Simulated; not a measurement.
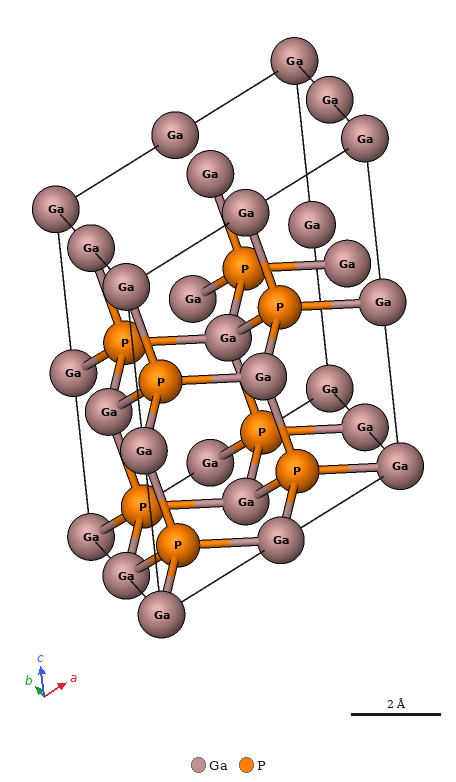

**Figure 1.** The input geometry (ball-and-stick view of the cell of the calculation, seen slightly off an axis). An atom can appear more than once, as a periodic image. Near neighbours in the periodic cell (some may lie outside the picture): Ga has 4 P at 2.36 Å; P has 4 Ga at 2.36 Å.

**Molecular dynamics of GaP (part 1 of 4)**

The run: molecular dynamics of GaP (F-43m, 16 atoms in the cell). Method and program: DFT, PBE, plane waves, PAW, no spin polarisation.

The structure derives from an entry of the Crystallography Open Database. The geometry comes from this level: r2SCAN. It belongs to a series of runs on one base structure; here: NVT, Nosé–Hoover thermostat at 1000 K.

### The input
```yaml
crystal:
  lattice:
    - [0.0, 5.450820386, 5.450820386]
    - [5.450820386, 0.0, 5.450820386]
    - [5.450820386, 5.450820386, 0.0]
  atoms:
    - { symbol: Ga, position: [0.0, 0.0, 0.0] }
    - { symbol: P, position: [0.125, 0.125, 0.125] }
    - { symbol: Ga, position: [0.0, 0.0, 0.5] }
    - { symbol: P, position: [0.125, 0.125, 0.625] }
    - { symbol: Ga, position: [0.0, 0.5, 0.0] }
    - { symbol: P, position: [0.125, 0.625, 0.125] }
    - { symbol: Ga, position: [0.0, 0.5, 0.5] }
    - { symbol: P, position: [0.125, 0.625, 0.625] }
    - { symbol: Ga, position: [0.5, 0.0, 0.0] }
    - { symbol: P, position: [0.625, 0.125, 0.125] }
    - { symbol: Ga, position: [0.5, 0.0, 0.5] }
    - { symbol: P, position: [0.625, 0.125, 0.625] }
    - { symbol: Ga, position: [0.5, 0.5, 0.0] }
    - { symbol: P, position: [0.625, 0.625, 0.125] }
    - { symbol: Ga, position: [0.5, 0.5, 0.5] }
    - { symbol: P, position: [0.625, 0.625, 0.625] }
kpoints:
  mp_grid: { grid: [2, 2, 2] }
hamiltonian:
  xc: pbe
scf:
  occupations: { method: fermi_dirac, width: 0.086 }
md:
  ensemble: nvt_nose_hoover
  temperature: 1000
  timestep: 1.5
  n_steps: 30
  initial_velocities: maxwell_boltzmann
  seed: 5205
```

Command:
```bash
dft run input.yaml --threads 4 --pin off --max-ram 3686MiB --backend cpu --events-out ev --progress --plain --runs-dir out
```

### What the program printed
```
Warning: md: disabling space-group detection — thermal motion breaks the input geometry's symmetry, so no spatial operation reduces the k-mesh or symmetrises the density; time reversal is kept, so that k and −k are solved as one point where they differ and the mesh holds both, and exact exchange and, on two spinor components, a DFT+U term hold to it where the run has them: on two components no moment then forms, and a state that bears one, which a typed moment (crystal.atoms[].spin; refused beside efield: under a hybrid functional) reaches, can lie lower, under hf by electronvolts; crystal.symmetry.detect: false (a key that needs symmetry detection or time reversal refuses this as the deck is read) with time_reversal: false beside it drops time reversal too
Engine: dft, aarch64-unknown-linux-gnu
Pseudopotentials: kind: paw
Pseudopotential: Ga, paw, valence charge 13, recommended cutoff 420 eV (normal), Ga.paw
Pseudopotential: P, paw, valence charge 5, recommended cutoff 420 eV (normal), P.paw
Functional definition: PBE
  parameter kappa = 0.804
  parameter beta = 0.06672455060314922
  exchange = pbe_x(kappa = kappa, mu = beta*pi^2/3)
  correlation = pbe_c(beta = beta)
Crystal: 16 atoms, lattice volume = 323.903 Å³
Basis set: ecut = 420 eV, 6303 PW (Γ), exchange–correlation on 108×108×108 points (8 copies of the dense FFT grid, shifted against one another)
Bands: 88, of which v1, the nominal top of the filled ones, is band 72 counted from 1 (71 counted from 0)
Symmetry: 1 space group operations
k-points: 8
Non-local potential: Ga, projectors of the file, l = 0: 2, l = 1: 2, l = 2: 3, l = 3: 1
Non-local potential: P, projectors of the file, l = 0: 2, l = 1: 2, l = 2: 2
PAW form: soft (Blöchl's): semilocal exchange-correlation on the pseudo side does not see the compensation charge
PAW one-centre angular grid: Ga, 590 points (default); XC on 64 Gauss nodes
PAW one-centre angular grid: P, 110 points (default); XC on 64 Gauss nodes
Initial density: superposition of atomic densities (neutral atoms: chi_scale 0, normalization atom), corrected by the library's trained network
Initial wavefunctions: pseudopotential atomic-orbital guess
Functional: x = pbe(κ = 0.804, μ = 0.2195149727645171), c = pbe(β = 0.06672455060314922)
SCF iter   1: F=—  HF=-36315.279353 eV  |F-HF|=—  |Δ(HF+E_count)|=         —  Δρ=1.66e-3  dr2=5.57e-3  ethr=1.77e-3  ⟨swp⟩=10.4  Hψ=3191  notcnv=0
preconditioner: auto → Resta (q_TF=auto, 2.384 Å⁻¹)  ε∞=4.1  [insulator: Δε(μ)=1.644 eV  Ē_g=13.990 eV  σ=0.086 eV  W_gap=1.00  n_scr=64 (ndim 8)  ℏωp=24.8 eV  f_vac=0.011  D(μ)=0.00/eV (n_scr^D=0)  ε∞_Penn≈4.1]
SCF iter   2: F=—  HF=-36315.266023 eV  |F-HF|=—  |Δ(HF+E_count)|=   1.33e-2  Δρ=6.96e-4  dr2=1.78e-3  ethr=3.87e-6  ⟨swp⟩=2.9  Hψ=1449  notcnv=0
SCF iter   3: F=—  HF=-36315.265508 eV  |F-HF|=—  |Δ(HF+E_count)|=   5.15e-4  Δρ=3.14e-4  dr2=2.92e-4  ethr=1.24e-6  ⟨swp⟩=2.0  Hψ=1267  notcnv=0
SCF iter   4: F=—  HF=-36315.265601 eV  |F-HF|=—  |Δ(HF+E_count)|=   9.33e-5  Δρ=1.63e-4  dr2=7.11e-5  ethr=2.03e-7  ⟨swp⟩=2.0  Hψ=829  notcnv=0
SCF iter   5: F=—  HF=-36315.265634 eV  |F-HF|=—  |Δ(HF+E_count)|=   3.26e-5  Δρ=5.81e-5  dr2=8.22e-6  ethr=4.94e-8  ⟨swp⟩=2.0  Hψ=985  notcnv=0
SCF iter   6: F=—  HF=-36315.265585 eV  |F-HF|=—  |Δ(HF+E_count)|=   4.87e-5  Δρ=1.27e-5  dr2=3.89e-7  ethr=5.71e-9  ⟨swp⟩=2.5  Hψ=1337  notcnv=0
SCF iter   7: F=-36315.265585 eV  HF=-36315.265585 eV  |F-HF|=2.39e-9  |Δ(HF+E_count)|=   6.29e-9  Δρ=1.32e-6  dr2=8.82e-9  ethr=1.11e-11  ⟨swp⟩=4.0  Hψ=3153  notcnv=0
SCF 1 converged in 7 iterations: F = -36315.265585 eV  dr2 = 8.82e-9
  greatest PAW one-centre occupation: 0.994 electrons in one spin orbital (limit 2), on the Ga atom at site 2 (counted from 0), in its partial waves of l = 2
md step     0: t =     0.00 fs  T =  1000.0 K  F+E_penalty+E_count = -36315.26558531 eV  E_kin = 1.938900 eV  conserved = -36313.32668533 eV  (7 SCF iters)
Initial density: handed on by an earlier stage of this run
Initial wavefunctions: those handed on with the density
iter 1 solved again at ethr=2.16e-6 eV; its pass at ethr=3.10e-3 eV (dr2=3.11e-3 eV) is discarded
SCF iter   1: F=—  HF=-36315.255358 eV  |F-HF|=—  |Δ(HF+E_count)|=         —  Δρ=1.15e-3  dr2=3.37e-3  ethr=2.16e-6  ⟨swp⟩=3.0  Hψ=3637  notcnv=0
preconditioner: auto → Resta (q_TF=auto, 2.384 Å⁻¹)  ε∞=4.1  [insulator: Δε(μ)=1.602 eV  Ē_g=13.994 eV  σ=0.086 eV  W_gap=1.00  n_scr=64 (ndim 8)  ℏωp=24.8 eV  f_vac=0.013  D(μ)=0.00/eV (n_scr^D=0)  ε∞_Penn≈4.1]
SCF iter   2: F=—  HF=-36315.254874 eV  |F-HF|=—  |Δ(HF+E_count)|=   4.84e-4  Δρ=6.10e-4  dr2=8.17e-4  ethr=2.16e-6  ⟨swp⟩=2.0  Hψ=822  notcnv=0
SCF iter   3: F=—  HF=-36315.254812 eV  |F-HF|=—  |Δ(HF+E_count)|=   6.25e-5  Δρ=9.48e-5  dr2=2.66e-5  ethr=5.67e-7  ⟨swp⟩=2.4  Hψ=1123  notcnv=0
SCF iter   4: F=—  HF=-36315.254819 eV  |F-HF|=—  |Δ(HF+E_count)|=   7.56e-6  Δρ=4.84e-5  dr2=5.87e-6  ethr=1.85e-8  ⟨swp⟩=2.1  Hψ=1298  notcnv=0
SCF iter   5: F=—  HF=-36315.254780 eV  |F-HF|=—  |Δ(HF+E_count)|=   3.97e-5  Δρ=1.37e-5  dr2=7.47e-7  ethr=4.07e-9  ⟨swp⟩=2.0  Hψ=1280  notcnv=0
SCF iter   6: F=—  HF=-36315.254780 eV  |F-HF|=—  |Δ(HF+E_count)|=   2.49e-7  Δρ=4.78e-6  dr2=1.04e-7  ethr=5.18e-10  ⟨swp⟩=2.0  Hψ=1280  notcnv=0
SCF iter   7: F=-36315.254780 eV  HF=-36315.254780 eV  |F-HF|=2.40e-9  |Δ(HF+E_count)|=   9.79e-8  Δρ=1.04e-6  dr2=5.43e-9  ethr=1.11e-11  ⟨swp⟩=5.0  Hψ=2466  notcnv=0
SCF 2 converged in 7 iterations: F = -36315.254780 eV  dr2 = 5.43e-9
  greatest PAW one-centre occupation: 0.994 electrons in one spin orbital (limit 2), on the Ga atom at site 8 (counted from 0), in its partial waves of l = 2
md step     1: t =     1.50 fs  T =   994.4 K  F+E_penalty+E_count = -36315.25478012 eV  E_kin = 1.928098 eV  conserved = -36313.32668235 eV  (7 SCF iters)
[... from here on the SCF iterations and repeated set-up lines of each step are left out, up to the last step ...]
SCF 3 converged in 7 iterations: F = -36315.222589 eV  dr2 = 5.20e-9
md step     2: t =     3.00 fs  T =   977.9 K  F+E_penalty+E_count = -36315.22258925 eV  E_kin = 1.895969 eV  conserved = -36313.32662746 eV  (7 SCF iters)
SCF 4 converged in 7 iterations: F = -36315.169969 eV  dr2 = 3.94e-9
md step     3: t =     4.50 fs  T =   950.8 K  F+E_penalty+E_count = -36315.16996912 eV  E_kin = 1.843481 eV  conserved = -36313.32652120 eV  (7 SCF iters)
SCF 5 converged in 7 iterations: F = -36315.098691 eV  dr2 = 4.41e-9
md step     4: t =     6.00 fs  T =   914.1 K  F+E_penalty+E_count = -36315.09869124 eV  E_kin = 1.772425 eV  conserved = -36313.32636583 eV  (7 SCF iters)
SCF 6 converged in 4 iterations: F = -36315.011299 eV  dr2 = 1.79e-9
md step     5: t =     7.50 fs  T =   869.2 K  F+E_penalty+E_count = -36315.01129918 eV  E_kin = 1.685363 eV  conserved = -36313.32616624 eV  (4 SCF iters)
SCF 7 converged in 3 iterations: F = -36314.911028 eV  dr2 = 2.89e-9
md step     6: t =     9.00 fs  T =   817.8 K  F+E_penalty+E_count = -36314.91102791 eV  E_kin = 1.585548 eV  conserved = -36313.32592986 eV  (3 SCF iters)
SCF 8 converged in 2 iterations: F = -36314.801685 eV  dr2 = 4.60e-9
md step     7: t =    10.50 fs  T =   761.7 K  F+E_penalty+E_count = -36314.80168482 eV  E_kin = 1.476801 eV  conserved = -36313.32566644 eV  (2 SCF iters)
SCF 9 converged in 2 iterations: F = -36314.687494 eV  dr2 = 1.54e-8
md step     8: t =    12.00 fs  T =   703.2 K  F+E_penalty+E_count = -36314.68749390 eV  E_kin = 1.363349 eV  conserved = -36313.32538769 eV  (2 SCF iters)
SCF 10 converged in 3 iterations: F = -36314.572908 eV  dr2 = 5.29e-9
md step     9: t =    13.50 fs  T =   644.5 K  F+E_penalty+E_count = -36314.57290789 eV  E_kin = 1.249642 eV  conserved = -36313.32510713 eV  (3 SCF iters)
SCF 11 converged in 7 iterations: F = -36314.462397 eV  dr2 = 2.85e-9
md step    10: t =    15.00 fs  T =   588.0 K  F+E_penalty+E_count = -36314.46239657 eV  E_kin = 1.140138 eV  conserved = -36313.32483891 eV  (7 SCF iters)
SCF 12 converged in 3 iterations: F = -36314.360223 eV  dr2 = 7.27e-9
md step    11: t =    16.50 fs  T =   535.9 K  F+E_penalty+E_count = -36314.36022287 eV  E_kin = 1.039084 eV  conserved = -36313.32459711 eV  (3 SCF iters)
SCF 13 converged in 3 iterations: F = -36314.270222 eV  dr2 = 4.55e-9
md step    12: t =    18.00 fs  T =   490.1 K  F+E_penalty+E_count = -36314.27022172 eV  E_kin = 0.950295 eV  conserved = -36313.32439492 eV  (3 SCF iters)
SCF 14 converged in 3 iterations: F = -36314.195597 eV  dr2 = 2.17e-9
md step    13: t =    19.50 fs  T =   452.3 K  F+E_penalty+E_count = -36314.19559739 eV  E_kin = 0.876963 eV  conserved = -36313.32424329 eV  (3 SCF iters)
SCF 15 converged in 2 iterations: F = -36314.138756 eV  dr2 = 8.61e-9
md step    14: t =    21.00 fs  T =   423.7 K  F+E_penalty+E_count = -36314.13875612 eV  E_kin = 0.821487 eV  conserved = -36313.32415003 eV  (2 SCF iters)
SCF 16 converged in 3 iterations: F = -36314.101187 eV  dr2 = 4.93e-9
md step    15: t =    22.50 fs  T =   405.1 K  F+E_penalty+E_count = -36314.10118737 eV  E_kin = 0.785366 eV  conserved = -36313.32411863 eV  (3 SCF iters)
SCF 17 converged in 2 iterations: F = -36314.083404 eV  dr2 = 7.93e-9
md step    16: t =    24.00 fs  T =   396.7 K  F+E_penalty+E_count = -36314.08340407 eV  E_kin = 0.769136 eV  conserved = -36313.32414852 eV  (2 SCF iters)
SCF 18 converged in 3 iterations: F = -36314.084946 eV  dr2 = 5.12e-9
md step    17: t =    25.50 fs  T =   398.4 K  F+E_penalty+E_count = -36314.08494571 eV  E_kin = 0.772376 eV  conserved = -36313.32423552 eV  (3 SCF iters)
SCF 19 converged in 2 iterations: F = -36314.104442 eV  dr2 = 6.89e-9
md step    18: t =    27.00 fs  T =   409.4 K  F+E_penalty+E_count = -36314.10444225 eV  E_kin = 0.793769 eV  conserved = -36313.32437219 eV  (2 SCF iters)
SCF 20 converged in 3 iterations: F = -36314.139731 eV  dr2 = 4.57e-9
md step    19: t =    28.50 fs  T =   428.7 K  F+E_penalty+E_count = -36314.13973106 eV  E_kin = 0.831216 eV  conserved = -36313.32454799 eV  (3 SCF iters)
SCF 21 converged in 7 iterations: F = -36314.188014 eV  dr2 = 2.04e-9
md step    20: t =    30.00 fs  T =   454.9 K  F+E_penalty+E_count = -36314.18801367 eV  E_kin = 0.881987 eV  conserved = -36313.32475069 eV  (7 SCF iters)
SCF 22 converged in 3 iterations: F = -36314.246038 eV  dr2 = 6.88e-9
md step    21: t =    31.50 fs  T =   486.3 K  F+E_penalty+E_count = -36314.24603764 eV  E_kin = 0.942896 eV  conserved = -36313.32496822 eV  (3 SCF iters)
SCF 23 converged in 3 iterations: F = -36314.310287 eV  dr2 = 2.59e-9
md step    22: t =    33.00 fs  T =   521.2 K  F+E_penalty+E_count = -36314.31028730 eV  E_kin = 1.010487 eV  conserved = -36313.32518856 eV  (3 SCF iters)
SCF 24 converged in 3 iterations: F = -36314.377169 eV  dr2 = 2.71e-9
md step    23: t =    34.50 fs  T =   557.6 K  F+E_penalty+E_count = -36314.37716902 eV  E_kin = 1.081212 eV  conserved = -36313.32540116 eV  (3 SCF iters)
SCF 25 converged in 2 iterations: F = -36314.443179 eV  dr2 = 9.56e-9
md step    24: t =    36.00 fs  T =   593.9 K  F+E_penalty+E_count = -36314.44317906 eV  E_kin = 1.151597 eV  conserved = -36313.32559743 eV  (2 SCF iters)
SCF 26 converged in 3 iterations: F = -36314.505047 eV  dr2 = 7.43e-9
md step    25: t =    37.50 fs  T =   628.4 K  F+E_penalty+E_count = -36314.50504656 eV  E_kin = 1.218382 eV  conserved = -36313.32577008 eV  (3 SCF iters)
SCF 27 converged in 2 iterations: F = -36314.559847 eV  dr2 = 7.19e-9
md step    26: t =    39.00 fs  T =   659.5 K  F+E_penalty+E_count = -36314.55984704 eV  E_kin = 1.278635 eV  conserved = -36313.32591419 eV  (2 SCF iters)
SCF 28 converged in 3 iterations: F = -36314.605086 eV  dr2 = 3.15e-9
md step    27: t =    40.50 fs  T =   685.9 K  F+E_penalty+E_count = -36314.60508600 eV  E_kin = 1.329836 eV  conserved = -36313.32602654 eV  (3 SCF iters)
SCF 29 converged in 2 iterations: F = -36314.638754 eV  dr2 = 5.38e-9
md step    28: t =    42.00 fs  T =   706.6 K  F+E_penalty+E_count = -36314.63875410 eV  E_kin = 1.369931 eV  conserved = -36313.32610546 eV  (2 SCF iters)
SCF 30 converged in 3 iterations: F = -36314.659358 eV  dr2 = 2.07e-9
md step    29: t =    43.50 fs  T =   720.7 K  F+E_penalty+E_count = -36314.65935767 eV  E_kin = 1.397372 eV  conserved = -36313.32615128 eV  (3 SCF iters)
iter 1 solved again at ethr=1.69e-6 eV; its pass at ethr=3.10e-3 eV (dr2=2.43e-3 eV) is discarded
SCF iter   1: F=—  HF=-36314.666353 eV  |F-HF|=—  |Δ(HF+E_count)|=         —  Δρ=9.50e-4  dr2=2.40e-3  ethr=1.69e-6  ⟨swp⟩=2.2  Hψ=4017  notcnv=0
preconditioner: auto → Resta (q_TF=auto, 2.384 Å⁻¹)  ε∞=4.2  [insulator: Δε(μ)=1.258 eV  Ē_g=13.904 eV  σ=0.086 eV  W_gap=1.00  n_scr=64 (ndim 8)  ℏωp=24.8 eV  f_vac=0.010  D(μ)=0.01/eV (n_scr^D=0)  ε∞_Penn≈4.2]
SCF iter   2: F=—  HF=-36314.665990 eV  |F-HF|=—  |Δ(HF+E_count)|=   3.63e-4  Δρ=4.84e-4  dr2=4.76e-4  ethr=1.67e-6  ⟨swp⟩=2.0  Hψ=807  notcnv=0
SCF iter   3: F=—  HF=-36314.665963 eV  |F-HF|=—  |Δ(HF+E_count)|=   2.79e-5  Δρ=8.68e-5  dr2=1.89e-5  ethr=3.30e-7  ⟨swp⟩=3.0  Hψ=1317  notcnv=0
SCF iter   4: F=—  HF=-36314.665966 eV  |F-HF|=—  |Δ(HF+E_count)|=   3.35e-6  Δρ=3.52e-5  dr2=3.14e-6  ethr=1.32e-8  ⟨swp⟩=2.0  Hψ=1280  notcnv=0
SCF iter   5: F=—  HF=-36314.665928 eV  |F-HF|=—  |Δ(HF+E_count)|=   3.77e-5  Δρ=1.15e-5  dr2=4.25e-7  ethr=2.18e-9  ⟨swp⟩=2.0  Hψ=1332  notcnv=0
SCF iter   6: F=—  HF=-36314.665928 eV  |F-HF|=—  |Δ(HF+E_count)|=   1.49e-7  Δρ=3.61e-6  dr2=5.80e-8  ethr=2.95e-10  ⟨swp⟩=2.0  Hψ=1306  notcnv=0
SCF iter   7: F=-36314.665928 eV  HF=-36314.665928 eV  |F-HF|=2.60e-9  |Δ(HF+E_count)|=   6.41e-8  Δρ=8.33e-7  dr2=3.32e-9  ethr=1.11e-11  ⟨swp⟩=5.0  Hψ=2272  notcnv=0
SCF 31 converged in 7 iterations: F = -36314.665928 eV  dr2 = 3.32e-9
md step    30: t =    45.00 fs  T =   727.8 K  F+E_penalty+E_count = -36314.66592836 eV  E_kin = 1.411123 eV  conserved = -36313.32616496 eV  (7 SCF iters)
```

Run time: the PBE dynamics run behind this (16 atoms in its input) took 69 s (wall time) on 4 threads of Arm Neoverse V2, with a peak memory of 1.1 GiB. The host was shared, and the program was a development build.
